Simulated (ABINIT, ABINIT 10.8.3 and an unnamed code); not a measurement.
# Be3N2 (R3m): one GW calculation in two programs

At matched settings, how closely do two programs agree for Be3N2 (R3m)?

Main program and level: ABINIT 10.8.3 and the unnamed code; LDA and many-body steps on it, plane waves.

### Step 1. The starting structure

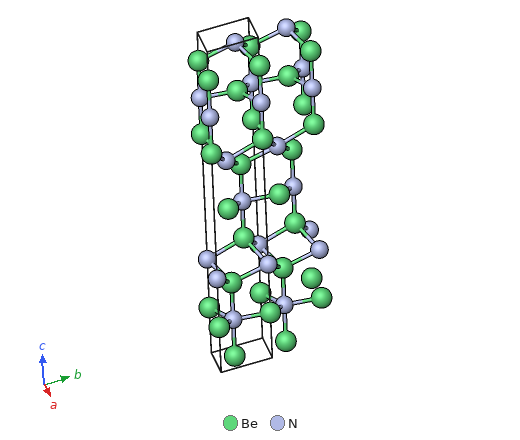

The starting structure, seen slightly off an axis (beryllium green, nitrogen light blue). 1×2×1 cells are drawn. This picture shows the conventional cell, with its axes. Bonds to atoms that aren't drawn are left out. Some periodic images of atoms are drawn too.

As a file:

```cif
data_structure
_symmetry_space_group_name_H-M 'P 1'
_symmetry_Int_Tables_number 1
_cell_length_a 5.1350
_cell_length_b 5.1350
_cell_length_c 5.1350
_cell_angle_alpha 32.103
_cell_angle_beta 32.103
_cell_angle_gamma 32.103
_cell_volume 33.98
loop_
_atom_site_label
_atom_site_type_symbol
_atom_site_fract_x
_atom_site_fract_y
_atom_site_fract_z
_atom_site_occupancy
Be1 Be 0.85900 0.85900 0.85900 1
Be2 Be 0.31769 0.31769 0.31769 1
Be3 Be 0.08881 0.08881 0.08881 1
N4 N 0.20416 0.20416 0.20416 1
N5 N 0.70843 0.70843 0.70843 1
```

The cell and positions are those that the Materials Project relaxed with its own functionals (PBE, PBE+U or r2SCAN), kept fixed.

### Step 2. Empty states on the mesh, 4×4×4 mesh, 120 bands

This step: ABINIT 10.8.3; DFT, LDA, plane waves, norm-conserving pseudopotentials.

The sums over transitions need many empty states on a uniform mesh; this step solves for them.

File run.abi:

```
acell 3*1.0 Angstrom
rprim 
  1.419805055509 0.819724830995 4.866215662800
  -1.419805055509 0.819724830995 4.866215662800
  -0.000000000000 -1.639449661990 4.866215662800
ntypat 2
znucl 4 7
natom 5
typat 1 1 1 2 2
xred 
  0.859001080000 0.859001080000 0.859001080000
  0.317694560000 0.317694560000 0.317694560000
  0.088806770000 0.088806770000 0.088806770000
  0.204162680000 0.204162680000 0.204162680000
  0.708434910000 0.708434910000 0.708434910000
pp_dirpath "pseudos"
pseudos "Be.upf, N.upf"
ecut 38
ngkpt 4 4 4
nshiftk 1
shiftk 0 0 0
kptopt 1
chksymbreak 0
irdden 1
istwfk *1
nband 120
prtvol 0
optdriver 6
gwr_task "HDIAGO"
paral_kgb 0
occopt 1
indata_prefix "in"
outdata_prefix "out"
tmpdata_prefix "tmp"
```

The run is started by

```sh
$ OMP_NUM_THREADS=1 mpirun -n 4 abinit run.abi > log
```

Log:

```text
.Version 10.8.3 of ABINIT. v10.8.2 released Aug 2026.

 Symmetries : space group R3 m (#160); Bravais hR (rhombohedral)
[... echo of the input left out ...]
== DATASET  1 ==================================================================
-   mpi_nproc: 4, omp_nthreads: 1 (-1 if OMP is not activated)

--- !DatasetInfo
iteration_state: {dtset: 1, }
dimensions: {natom: 5, nkpt: 13, mband: 120, nsppol: 1, nspinor: 1, nspden: 1, mpw: 2590, }
cutoff_energies: {ecut:  38.0, pawecutdg:  -1.0, }
[...]
Indirect band gap semiconductor
 Fundamental gap:     2.731 (eV)
   VBM:     5.933 (eV) at k: [ 0.0000E+00,  0.0000E+00,  0.0000E+00]
   CBM:     8.664 (eV) at k: [ 5.0000E-01,  5.0000E-01,  0.0000E+00]
 Direct gap:         3.792 (eV) at k: [ 5.0000E-01,  5.0000E-01,  0.0000E+00]

== END DATASET(S) ==============================================================
================================================================================

 -outvars: echo values of variables after computation  --------
           etotal      0.0000000000E+00
            nband         120
             nkpt          13
          spgroup         160
 [... the other variables as echoed above ...]

 Calculation completed.
```

Wall time 58 s (4 MPI ranks of Arm Neoverse V2, shared host); peak memory 1.7 GiB.

This step gave:

* gap: 2.731 eV
* k of the valence top: 0, 0, 0
* k of the conduction bottom: 0.5, 0.5, 0
* least direct gap: 3.792 eV
* k points computed: 13
* lowest point of the top converged band, above the valence top: 101.1136 eV

On this mesh the gap is 2.731 eV.

The density comes from a self-consistent run that is not shown.

### Step 3. Screening, 4×4×4 mesh, 52 bands, screening to 141.5 eV

The RPA dielectric matrix is built and inverted for each q.

This step: RPA screening on LDA, plane waves, norm-conserving pseudopotentials.

Changes to run.abi since step 2:

```diff
@@ -23,10 +23,11 @@
 chksymbreak 0
-irdden 1
 istwfk *1
-nband 120
-prtvol 0
-optdriver 6
-gwr_task "HDIAGO"
-paral_kgb 0
 occopt 1
+irdwfk 1
+optdriver 3
+nband 52
+ecuteps 5.2
+inclvkb 2
+awtr 1
+symchi 1
 indata_prefix "in"
```

Log:

```text
.Version 10.8.3 of ABINIT. v10.8.2 released Aug 2026.

 Symmetries : space group R3 m (#160); Bravais hR (rhombohedral)
[... echo of the input left out ...]
== DATASET  1 ==================================================================
-   mpi_nproc: 4, omp_nthreads: 1 (-1 if OMP is not activated)

--- !DatasetInfo
iteration_state: {dtset: 1, }
dimensions: {natom: 5, nkpt: 13, mband: 52, nsppol: 1, nspinor: 1, nspden: 1, mpw: 2590, }
cutoff_energies: {ecut:  38.0, pawecutdg:  -1.0, }
electrons: {nelect:   2.20000000E+01, charge:   0.00000000E+00, occopt:   1.00000000E+00, tsmear:   1.00000000E-02, }

 SCREENING: Calculation of the susceptibility and dielectric matrices

 Based on a program developped by R.W. Godby, V. Olevano, G. Onida, and L. Reining.
 Incorporated in ABINIT by V. Olevano, G.-M. Rignanese, and M. Torrent.
.Using double precision arithmetic ; gwpc =  8

[... cell and pseudopotentials left out ...]
--------------------------------------------------------------------------------

 ==== K-mesh for the wavefunctions ====
 Number of points in the irreducible wedge :    13
[... list of points left out ...]
 Together with  6 symmetry operations and time-reversal symmetry
 yields    64 points in the full Brillouin Zone.

 ==== Q-mesh for the screening function ====
 Number of points in the irreducible wedge :    13
[... list of points left out ...]
 Together with  6 symmetry operations and time-reversal symmetry
 yields    64 points in the full Brillouin Zone.

 setmesh: FFT mesh size selected  =    40x   40x   40
          total number of points  =        64000

 vcoul_init : cutoff-mode = AUXILIARY_FUNCTION
 q-points for optical limit:   1
     1)      0.000010    0.000020    0.000030

- screening: taking advantage of time-reversal symmetry
- Maximum band index for partially occupied states nbvw = 11
- Remaining bands to be divided among processors   nbcw = 41
- Number of bands treated by each node ~10

 Number of electrons calculated from density =   22.0000; Expected =   22.0000
 average of density, n =  0.095937
 r_s =    1.3551
 omega_plasma =   29.8778 [eV]

 calculating chi0 at frequencies [eV] :
  1    0.000000E+00    0.000000E+00
  2    0.000000E+00    2.987782E+01

--------------------------------------------------------------------------------
  q-point number  1        q = ( 0.000000, 0.000000, 0.000000) [r.l.u.]
--------------------------------------------------------------------------------
[... chi0 elements left out ...]
 For q-point:  0.000010 0.000020 0.000030
  dielectric constant =   4.7641
  dielectric constant without local fields =   5.1741

  Average fulfillment of the sum rule on Im[epsilon] for q-point    1 :     56.60  [%]
[... wings left out ...]
  q-point number  2        q = ( 0.250000, 0.000000, 0.000000) [r.l.u.]
--------------------------------------------------------------------------------
[... chi0 elements left out ...]
  Average fulfillment of the sum rule on Im[epsilon] for q-point    2 :     66.92  [%]

 [... 11 further q-points ...]
```

Run time: 44 s. Hardware: 4 MPI ranks; peak memory 1.5 GiB.

This step gave:

* ε∞ with local fields, on this mesh, along the program's q direction: 4.764
* the same without local fields: 5.174
* plasma frequency: 29.88 eV
* plane waves in the screening matrix: 129

Local fields lower ε∞ by 8 %.

### Step 4. ABINIT, norm-conserving, Godby-Needs plasmon pole

The self-energy is evaluated for the states that the input lists, and the levels follow from it, in one-shot runs by the linearised quasiparticle equation.

This step: G0W0 on LDA, plane waves, norm-conserving pseudopotentials.

Changes to run.abi since step 3:

```diff
@@ -26,8 +26,17 @@
 irdwfk 1
-optdriver 3
+optdriver 4
 nband 52
+gwcalctyp 0
+ecutsigx 38
+symsigma 1
+nkptgw 2
+kptgw 
+  0.0000000000 0.0000000000 0.0000000000
+  0.5000000000 0.5000000000 0.0000000000
+bdgw 
+  10 13
+  10 13
 ecuteps 5.2
-inclvkb 2
-awtr 1
-symchi 1
+irdscr 1
+ppmodel 1
 indata_prefix "in"
```

Log:

```text
.Version 10.8.3 of ABINIT. v10.8.2 released Aug 2026.

 Symmetries : space group R3 m (#160); Bravais hR (rhombohedral)
[... echo of the input left out ...]
== DATASET  1 ==================================================================
-   mpi_nproc: 4, omp_nthreads: 1 (-1 if OMP is not activated)

--- !DatasetInfo
iteration_state: {dtset: 1, }
dimensions: {natom: 5, nkpt: 13, mband: 52, nsppol: 1, nspinor: 1, nspden: 1, mpw: 2590, }
cutoff_energies: {ecut:  38.0, pawecutdg:  -1.0, }
electrons: {nelect:   2.20000000E+01, charge:   0.00000000E+00, occopt:   1.00000000E+00, tsmear:   1.00000000E-02, }

 SIGMA: Calculation of the GW corrections

 Based on a program developped by R.W. Godby, V. Olevano, G. Onida, and L. Reining.
 Incorporated in ABINIT by V. Olevano, G.-M. Rignanese, and M. Torrent.
.Using double precision arithmetic ; gwpc =  8

[... cell and pseudopotentials left out ...]
--------------------------------------------------------------------------------

 ==== K-mesh for the wavefunctions ====
 Number of points in the irreducible wedge :    13
[... list of points left out ...]
 Together with  6 symmetry operations and time-reversal symmetry
 yields    64 points in the full Brillouin Zone.

 ==== Q-mesh for screening function ====
 Number of points in the irreducible wedge :    13
[... list of points left out ...]
 Together with  6 symmetry operations and time-reversal symmetry
 yields    64 points in the full Brillouin Zone.

 vcoul_init : cutoff-mode = AUXILIARY_FUNCTION
 q-points for optical limit:   1
     1)      0.000010    0.000020    0.000030
 setmesh: FFT mesh size selected  =    54x   54x   54
          total number of points  =       157464

 Number of electrons calculated from density =   22.0000; Expected =   22.0000
 average of density, n =  0.095937
 r_s =    1.3551
 omega_plasma =   29.8778 [eV]

 === KS Band Gaps ===
  >>>> For spin  1
   Minimum direct gap =   3.7920 [eV], located at k-point      :   0.5000  0.5000  0.0000
   Fundamental gap    =   2.7311 [eV], Top of valence bands at :   0.0000  0.0000  0.0000
                                       Bottom of conduction at :   0.5000  0.5000  0.0000
 SIGMA fundamental parameters:
 PLASMON POLE MODEL  1
 number of plane-waves for SigmaX                 2557
 number of plane-waves for SigmaC and W            129
 number of plane-waves for wavefunctions          2557
 number of bands                                    52
 number of independent spin polarizations            1
 number of spinorial components                      1
 number of k-points in IBZ                          13
 number of q-points in IBZ                          13
 number of symmetry operations                       6
 number of k-points in BZ                           64
 number of q-points in BZ                           64
 number of frequencies for dSigma/dE                 9
 frequency step for dSigma/dE [eV]                0.25
 number of omega for Sigma on real axis              0
 max omega for Sigma on real axis  [eV]           0.00
 zcut for avoiding poles [eV]                     0.10

 EPSILON^-1 parameters (SCR file):
 dimension of the eps^-1 matrix on file            129
 dimension of the eps^-1 matrix used               129
 number of plane-waves for wavefunctions          2557
 number of bands                                    52
 number of q-points in IBZ                          13
 number of frequencies                               2
 number of real frequencies                          1
 number of imag frequencies                          1

 matrix elements of self-energy operator (all in [eV])

 Perturbative Calculation

--- !SelfEnergy_ee
iteration_state: {dtset: 1, }
kpoint     : [   0.000,    0.000,    0.000, ]
spin       : 1
KS_gap     :    6.136
QP_gap     :    7.716
Delta_QP_KS:    1.580
data: !SigmaeeData |
     Band     E0 <VxcDFT>   SigX SigC(E0)      Z dSigC/dE  Sig(E)    E-E0       E
       10   5.933 -17.556 -21.694   3.619   0.807  -0.239 -17.975  -0.419   5.514
       11   5.933 -17.556 -21.694   3.619   0.807  -0.239 -17.975  -0.419   5.514
       12  12.069 -13.924  -8.230  -4.281   0.821  -0.217 -12.764   1.160  13.229
       13  13.753 -13.224  -6.984  -4.424   0.831  -0.203 -11.714   1.510  15.263

--- !SelfEnergy_ee
iteration_state: {dtset: 1, }
kpoint     : [   0.500,    0.500,    0.000, ]
spin       : 1
KS_gap     :    3.792
QP_gap     :    5.251
Delta_QP_KS:    1.459
data: !SigmaeeData |
     Band     E0 <VxcDFT>   SigX SigC(E0)      Z dSigC/dE  Sig(E)    E-E0       E
       10   4.591 -16.867 -21.327   3.787   0.805  -0.242 -17.408  -0.541   4.050
       11   4.872 -16.774 -20.801   3.479   0.805  -0.242 -17.216  -0.442   4.431
       12   8.664 -11.330  -6.467  -3.657   0.844  -0.185 -10.313   1.018   9.682
       13  13.575 -11.850  -5.860  -4.316   0.842  -0.188 -10.441   1.409  14.984

== END DATASET(S) ==============================================================
================================================================================

 -outvars: echo values of variables after computation  --------
           etotal      0.0000000000E+00
            nband          52
             nkpt          13
          spgroup         160
 [... the other variables as echoed above ...]

 Calculation completed.
```

Elapsed: 5.3 s, on 4 MPI ranks; peak memory 0.67 GiB; 21 s of CPU time.

This step gave:

```
G0W0 gap on the points computed              : 4.168 eV
starting gap on the mesh                     : 2.731 eV
k of the valence top                         : 0, 0, 0
k of the conduction bottom                   : 0.5, 0.5, 0
Z at the valence top                         : 0.807
Z at the conduction bottom                   : 0.844
least direct G0W0 gap on the computed points : 5.251 eV
```

The gap on the mesh goes from 2.73 eV to 4.17 eV, a correction of +1.44 eV.

### Step 5. Screening, 4×4×4 mesh, 52 bands, screening to 141.5 eV

This step: RPA screening on LDA, plane waves, norm-conserving pseudopotentials.

Changes to run.abi since step 4:

```diff
@@ -26,17 +26,14 @@
 irdwfk 1
-optdriver 4
+optdriver 3
 nband 52
-gwcalctyp 0
-ecutsigx 38
-symsigma 1
-nkptgw 2
-kptgw 
-  0.0000000000 0.0000000000 0.0000000000
-  0.5000000000 0.5000000000 0.0000000000
-bdgw 
-  10 13
-  10 13
 ecuteps 5.2
-irdscr 1
-ppmodel 1
+inclvkb 2
+awtr 1
+symchi 1
+gwcalctyp 2
+nfreqre 16
+freqremax 40 eV
+nfreqim 8
+spmeth 1
+nomegasf 120
 indata_prefix "in"
```

Log:

```text
.Version 10.8.3 of ABINIT. v10.8.2 released Aug 2026.

 Symmetries : space group R3 m (#160); Bravais hR (rhombohedral)
[... echo of the input left out ...]
== DATASET  1 ==================================================================
-   mpi_nproc: 4, omp_nthreads: 1 (-1 if OMP is not activated)

--- !DatasetInfo
iteration_state: {dtset: 1, }
dimensions: {natom: 5, nkpt: 13, mband: 52, nsppol: 1, nspinor: 1, nspden: 1, mpw: 2590, }
cutoff_energies: {ecut:  38.0, pawecutdg:  -1.0, }
electrons: {nelect:   2.20000000E+01, charge:   0.00000000E+00, occopt:   1.00000000E+00, tsmear:   1.00000000E-02, }

 SCREENING: Calculation of the susceptibility and dielectric matrices

 Based on a program developped by R.W. Godby, V. Olevano, G. Onida, and L. Reining.
 Incorporated in ABINIT by V. Olevano, G.-M. Rignanese, and M. Torrent.
.Using double precision arithmetic ; gwpc =  8

[... cell and pseudopotentials left out ...]
--------------------------------------------------------------------------------

 ==== K-mesh for the wavefunctions ====
 Number of points in the irreducible wedge :    13
[... list of points left out ...]
 Together with  6 symmetry operations and time-reversal symmetry
 yields    64 points in the full Brillouin Zone.

 ==== Q-mesh for the screening function ====
 Number of points in the irreducible wedge :    13
[... list of points left out ...]
 Together with  6 symmetry operations and time-reversal symmetry
 yields    64 points in the full Brillouin Zone.

 setmesh: FFT mesh size selected  =    40x   40x   40
          total number of points  =        64000

 vcoul_init : cutoff-mode = AUXILIARY_FUNCTION
 q-points for optical limit:   1
     1)      0.000010    0.000020    0.000030

- screening: taking advantage of time-reversal symmetry
- Maximum band index for partially occupied states nbvw = 11
- Remaining bands to be divided among processors   nbcw = 41
- Number of bands treated by each node ~10

 Number of electrons calculated from density =   22.0000; Expected =   22.0000
 average of density, n =  0.095937
 r_s =    1.3551
 omega_plasma =   29.8778 [eV]

 calculating chi0 at frequencies [eV] :
  1    0.000000E+00    0.000000E+00
  2    2.666667E+00    0.000000E+00
  3    5.333333E+00    0.000000E+00
[...]
23    0.000000E+00    7.609361E+01
 24    0.000000E+00    1.071406E+02

--------------------------------------------------------------------------------
  q-point number  1        q = ( 0.000000, 0.000000, 0.000000) [r.l.u.]
--------------------------------------------------------------------------------
[... chi0 elements left out ...]
  [... further frequencies ...]

 No. of calculated frequencies >  15, stop printing
 For q-point:  0.000010 0.000020 0.000030
  dielectric constant =   4.7928
  dielectric constant without local fields =   5.2072

  Average fulfillment of the sum rule on Im[epsilon] for q-point    1 :     56.59  [%]
[... wings left out ...]
  q-point number  2        q = ( 0.250000, 0.000000, 0.000000) [r.l.u.]
--------------------------------------------------------------------------------
[... chi0 elements left out ...]
  [... further frequencies ...]

 No. of calculated frequencies >  15, stop printing
  Average fulfillment of the sum rule on Im[epsilon] for q-point    2 :     66.92  [%]

 [... 11 further q-points ...]
```

Run time: 49 s. Hardware: 4 MPI ranks; peak memory 1.6 GiB.

This step gave:

| Property | Result |
| --- | --- |
| ε∞ with local fields, on this mesh, along the program's q direction | 4.793 |
| the same without local fields | 5.207 |
| plasma frequency | 29.88 eV |
| plane waves in the screening matrix | 129 |

(Part 1 of 2 ends here.)

[Paths, hosts, dates, memory and timing lines, banners, echoed tables and standing remarks are left out of the program output.]

[Logs are printed without paths, hosts, clocks, repeated set-up lines and the standing remarks that a program may print on its own settings, such as how far it seeks lower states.]

[Runs of the session that timed out or met a known fault of the program may be left out.]

[Hosts, paths, dates, database ids (printed as entryN), source tags and the programs' standing remarks are cut or masked in the printed files.]

[G0W0 gaps are taken among the corrected bands and points alone; a level outside them can change the order at an edge.]

[Where the unnamed code stands beside ABINIT at settings called matched, ABINIT's density can come from a denser mesh and the files from another edition; pairs whose starting gaps differed by over 0.03 eV were left out, so agreement reads better than it is.]
